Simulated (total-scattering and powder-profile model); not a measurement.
# Pair distribution function of SrVO₃

SrVO₃, cubic, space group Pm3̄m (No. 221), with a = 3.841 Å. Total scattering of X-rays by this structure would give the G(r) below, computed and cut at Q = 25 Å⁻¹.

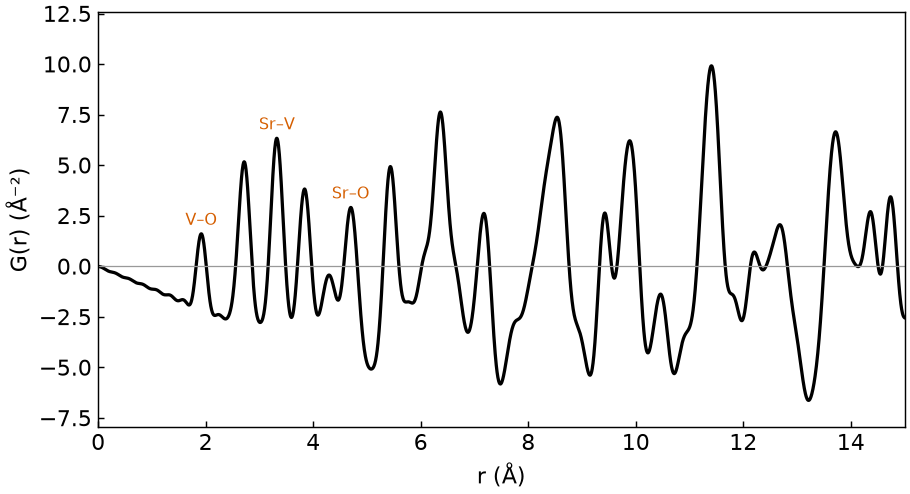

V–O pairs make the first peak, at 1.92 Å. In the structure V has six O neighbours at 1.92 Å. Next come O–O pairs at 2.72 Å and Sr–O pairs at 2.72 Å. Below the first distance there are no pairs, so G(r) falls along −4πρ₀r, here with ρ₀ = 0.088 atoms/Å³; the ripples on that line and between the peaks come from the cut at Q = 25 Å⁻¹. With X-rays a pair counts by the product of its electrons: Sr–Sr weighs 23 times as much as O–O.

```
 pair  distance (Å)  neighbours per first atom
  V–O          1.92                          6
  O–O          2.72                          8
 Sr–O          2.72                         12
 Sr–V          3.33                          8
  O–O          3.84                          6
Sr–Sr          3.84                          6
  V–V          3.84                          6
```
